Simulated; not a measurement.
**NaTl: single-point calculation**

NaTl (Fd-3m, 4 atoms in the cell), computed with DFT PBEsol, scalar-relativistic, plane waves, PAW, no spin polarisation.

The structure derives from an entry of the Crystallography Open Database.

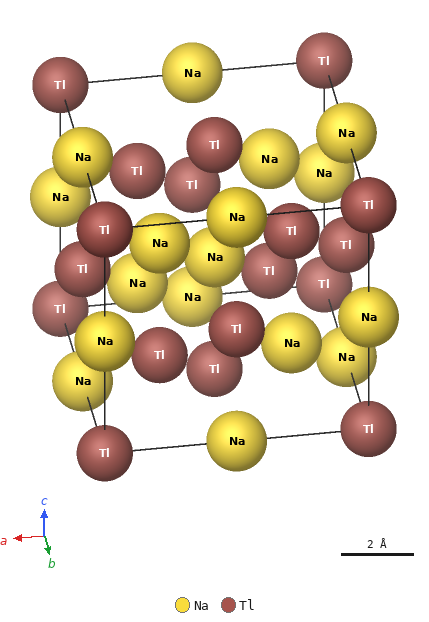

The structure (spheres-only view of the cell 4 times as large as that of the calculation, set on its symmetry axes, seen at an oblique angle).

## Input file
```yaml
crystal:
  lattice:
    - [0.0, 3.731, 3.731]
    - [3.731, 0.0, 3.731]
    - [3.731, 3.731, 0.0]
  atoms:
    - { symbol: Na, position: [0.75, 0.75, 0.75] }
    - { symbol: Na, position: [0.5, 0.5, 0.5] }
    - { symbol: Tl, position: [0.0, 0.0, 0.0] }
    - { symbol: Tl, position: [0.25, 0.25, 0.25] }
basis:
  ecutwfc: 420
  fft_grid_basis: typed
kpoints:
  mp_grid: { grid: [8, 8, 8] }
hamiltonian:
  xc: pbesol
  pseudopotentials: { kind: paw }
scf:
  occupations: { method: gaussian, width: 0.05 }
output:
  forces: true
  stress: true
  eigenvalues: true
  bader: true
  write_density: true
  volumetric_format: npy
```

Machine: 1 thread of Arm Neoverse N1, 98 GiB of memory available, shared host.

Command:
```bash
dft run input.yaml --threads 1 --pin off --max-ram 2560MiB --backend cpu --events-out ev --progress --plain --runs-dir out
```

## Log
```
Engine: dft, aarch64-unknown-linux-gnu
Pseudopotentials: kind: paw
Pseudopotential: Na, paw, valence charge 9, recommended cutoff 420 eV (normal), Na.paw
Pseudopotential: Tl, paw, valence charge 13, recommended cutoff 420 eV (normal), Tl.paw
Functional definition: PBEsol
  exchange = pbesol_x
  correlation = pbesol_c
Crystal: 4 atoms, lattice volume = 103.874 Å³
Basis set: ecut = 420 eV, 2085 PW (Γ), exchange–correlation on 72×72×72 points (8 copies of the dense FFT grid, shifted against one another)
Bands: 27, of which v1, the nominal top of the filled ones, is band 22 counted from 1 (21 counted from 0)
Symmetry: 48 space group operations
Space group: Fd-3m (ITA 227), of the structure as read, at distance tolerance 4.7e-5 Å
k-points: 29 of 512
Non-local potential: Na, projectors of the file, l = 0: 3, l = 1: 2, l = 2: 1
Non-local potential: Tl, projectors of the file, l = 0: 2, l = 1: 2, l = 2: 2, l = 3: 1
PAW form: soft (Blöchl's): semilocal exchange-correlation on the pseudo side does not see the compensation charge
PAW frozen core: Na, regenerated for the run's functional, and the local potential with it (the file was generated under x = pbe(κ = 0.804, μ = 0.2195149727645171), c = pbe(β = 0.06672455060314922))
PAW frozen core: Tl, regenerated for the run's functional, and the local potential with it (the file was generated under x = pbe(κ = 0.804, μ = 0.2195149727645171), c = pbe(β = 0.06672455060314922))
PAW one-centre angular grid: Na, 110 points (default); XC on 64 Gauss nodes
PAW one-centre angular grid: Tl, 590 points (default); XC on 64 Gauss nodes
Initial density: superposition of atomic densities (neutral atoms: chi_scale 0, normalization atom), corrected by the library's trained network
Initial wavefunctions: pseudopotential atomic-orbital guess
Functional: x = pbesol(κ = 0.804, μ = 0.12345679012345678), c = pbesol(β = 0.046)
SCF iter   1: F=—  HF=-25543.619812 eV  |F-HF|=—  |Δ(HF+E_count)|=         —  Δρ=2.53e-3  dr2=5.99e-3  ethr=1.77e-3  ⟨swp⟩=6.2  Hψ=3264  notcnv=0
preconditioner: auto → Kerker (q_TF=auto, 2.364 Å⁻¹)  [metal: Δε(μ)=0.034 eV  Ē_g=12.270 eV  σ=0.050 eV  W_gap=0.36  n_scr=14 (ndim 8)  ℏωp=19.3 eV  f_vac=0.000  D(μ)=2.88/eV (n_scr^D=14)]
SCF iter   2: F=—  HF=-25543.613245 eV  |F-HF|=—  |Δ(HF+E_count)|=   6.57e-3  Δρ=8.94e-4  dr2=1.47e-3  ethr=1.36e-5  ⟨swp⟩=2.0  Hψ=1532  notcnv=0
SCF iter   3: F=—  HF=-25543.612913 eV  |F-HF|=—  |Δ(HF+E_count)|=   3.33e-4  Δρ=3.34e-4  dr2=3.60e-4  ethr=3.33e-6  ⟨swp⟩=2.8  Hψ=1531  notcnv=0
SCF iter   4: F=—  HF=-25543.612813 eV  |F-HF|=—  |Δ(HF+E_count)|=   1.00e-4  Δρ=1.17e-4  dr2=1.54e-5  ethr=8.19e-7  ⟨swp⟩=2.2  Hψ=1149  notcnv=0
SCF iter   5: F=—  HF=-25543.612830 eV  |F-HF|=—  |Δ(HF+E_count)|=   1.74e-5  Δρ=4.46e-5  dr2=3.53e-6  ethr=3.50e-8  ⟨swp⟩=2.0  Hψ=1310  notcnv=0
SCF iter   6: F=—  HF=-25543.612829 eV  |F-HF|=—  |Δ(HF+E_count)|=   9.03e-7  Δρ=2.51e-5  dr2=4.50e-7  ethr=8.02e-9  ⟨swp⟩=2.8  Hψ=1154  notcnv=0
SCF iter   7: F=-25543.612829 eV  HF=-25543.612829 eV  |F-HF|=1.80e-9  |Δ(HF+E_count)|=   1.55e-7  Δρ=3.39e-6  dr2=9.03e-9  ethr=2.27e-10  ⟨swp⟩=6.4  Hψ=3393  notcnv=0
SCF 1 converged in 7 iterations: F = -25543.612829 eV  dr2 = 9.03e-9
  greatest PAW one-centre occupation: 0.999 electrons in one spin orbital (limit 2), on the Na atom at site 1 (counted from 0), in its partial waves of l = 0
```

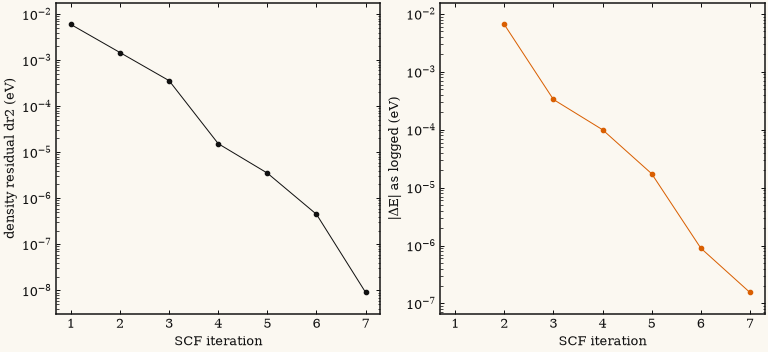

Convergence of the self-consistent field: density residual dr2 and size of the energy change against the SCF iteration. The residual falls at every step.

```
SCF converged after 7 iterations
Free energy (F): -25543.612829 eV
Harris-Foulkes:  -25543.612829 eV  (|F-HF|=1.80e-9)
Internal energy: -25543.609212 eV  (E = F + TS)
E sigma→0 (E₀):  -25543.611020 eV
Entropy (-TS):   -0.003617 eV (-0.904 meV/atom)
Fermi energy:    7.647217 eV
--- Per-component energies (eV) ---
  E_band       = -437.279978
  E_kinetic    = 910.703196
  E_local      = -4380.993711  (includes V_loc(G=0)·N_el)
  E_nonlocal   = 869.293018
  E_hartree    = 1587.768904
  E_xc         = -533.964320
  E_vxc        = -383.593737  (∫ρ·V_xc dr)
  E_paw        = -20543.639784  (= ΣΔE_a)
  E_vpaw       = -628.222788  (= ΣTr[D̂ρ^β])
  E_aug_tail   = 0.000040  (compensation charges beyond the density's cutoff)
  E_ewald      = -3452.962472
  E_core_change = 0.185918  (= ΣΔE_core)
  E_smearing   = -0.003617  (= −TS)
  E_closure    = -0.000000  (closes the sum)
  Σ components = -25543.612829   (vs F -25543.612829, Δ=0.00e0)
--- Forces (eV/Å), atoms counted from 1 ---
  atom   1  Na    -0.00000000    -0.00000000     0.00000000
  atom   2  Na    -0.00000000    -0.00000000    -0.00000000
  atom   3  Tl     0.00000000    -0.00000000    -0.00000000
  atom   4  Tl    -0.00000000     0.00000000     0.00000000
  max |Σ_I F_I| component: 1.16e-17 eV/Å
--- Stress (GPa, compression-positive) ---
        0.218819       0.000000       0.000000
       -0.000000       0.218819       0.000000
       -0.000000       0.000000       0.218819
  P = ⅓ Tr σ = 0.2188 GPa (2.188 kbar)
--- Band table (eV; the first three rows and the last of 29) ---
  k-point 0: bands = ["-45.1042", "-45.0949", "-17.2111", "-17.2111", "-17.2111", "-17.1710", "-17.1710", "-17.1710", "-4.2118", "-4.2118", "-4.2118", "-4.1780", "-4.1780", "-3.8119", "-3.8119", "-3.8119", "-3.7503", "-3.7503", "-1.3383", "4.8283", "8.4631", "8.4631", "8.4631", "9.3168", "9.3168", "9.3168", "9.8469"]
  k-point 1: bands = ["-45.1039", "-45.0952", "-17.2119", "-17.2119", "-17.2112", "-17.1712", "-17.1703", "-17.1703", "-4.2307", "-4.2307", "-4.2112", "-4.1524", "-4.1524", "-3.8238", "-3.8238", "-3.8204", "-3.7412", "-3.7412", "-1.2153", "4.4328", "7.6761", "8.1126", "8.1126", "9.5840", "9.7119", "9.7119", "11.1203"]
  k-point 2: bands = ["-45.1032", "-45.0959", "-17.2137", "-17.2137", "-17.2113", "-17.1717", "-17.1685", "-17.1685", "-4.2477", "-4.2477", "-4.2098", "-4.1219", "-4.1219", "-3.8413", "-3.8399", "-3.8399", "-3.7293", "-3.7293", "-0.8617", "3.4968", "6.8936", "7.6629", "7.6629", "10.0547", "10.0547", "10.5097", "11.5934"]
  k-point 28: bands = ["-45.0995", "-45.0995", "-17.2212", "-17.2212", "-17.1916", "-17.1916", "-17.1618", "-17.1618", "-4.2998", "-4.2998", "-4.0877", "-4.0877", "-3.9818", "-3.9818", "-3.9228", "-3.9228", "-3.6718", "-3.6718", "1.0789", "1.0789", "5.2987", "5.2987", "9.5845", "9.5845", "10.6235", "10.6235", "14.6102"]
--- Bader charges: 4 sites ---
  site symbol  charge [e]  shift [e]
     0     Na      0.7334     0.0000
     1     Na      0.7334     0.0000
     2     Tl     -0.7334     0.0000
     3     Tl     -0.7334     0.0000
  estimated error of the sums over rays = 1.3e-4 e
```

## Summary

| quantity | value |
| --- | --- |
| outcome | converged |
| space group (tolerance 0.01 Å) | Fd-3m (227) |
| electrons treated | 44 |
| free energy | −25543.6128 eV |
| Fermi energy | 7.647 eV |
| gap on the k-point mesh | none (metallic) |
| pressure | 0.22 GPa |
| largest force (length of the vector) | under 0.001 eV/Å |
| wall time | 38 s |
| peak memory | 0.36 GiB |

## Remarks

Spin–orbit coupling is left out, which matters for Tl.
